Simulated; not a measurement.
# Atoms in AsO₂

AsO₂ (space group Pnma, No. 62), with a = 8.679 Å, b = 5.243 Å and c = 7.356 Å. Cell and atoms were relaxed with r²SCAN.

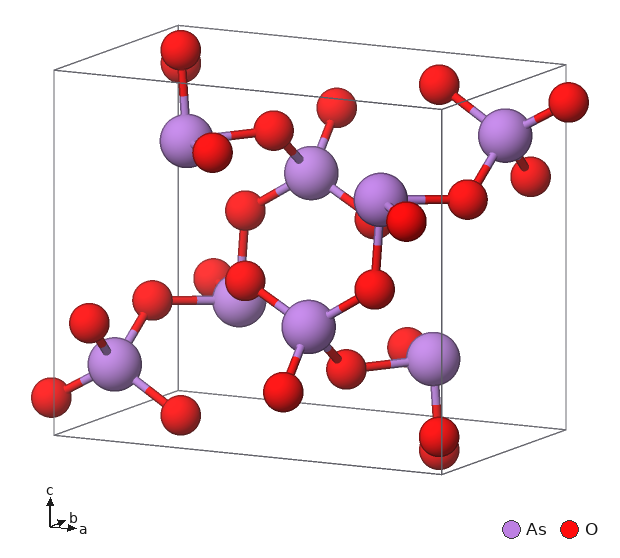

Thin lines mark the conventional cell. Atoms beyond the cell are drawn where they complete the neighbours of those inside.

Of the 8 As atoms in the cell, 4 have three O neighbours, 1.80–1.82 Å away. The other 4 have four O neighbours, 1.63–1.72 Å away, at the corners of a distorted tetrahedron. The bonds drawn link the atoms into layers; none run from one layer to the next.

With 8 formula units in a cell of 334.7 Å³ the density is 4.24 g/cm³. Whether AsO₂ takes this structure at room conditions isn't tested here.

Measured cost: 2.6 min on 4 threads of Arm Neoverse V2, shared host (cell relaxation, r2SCAN, AsO2, 24 atoms, k-mesh 3×5×4, cutoff 500 eV).
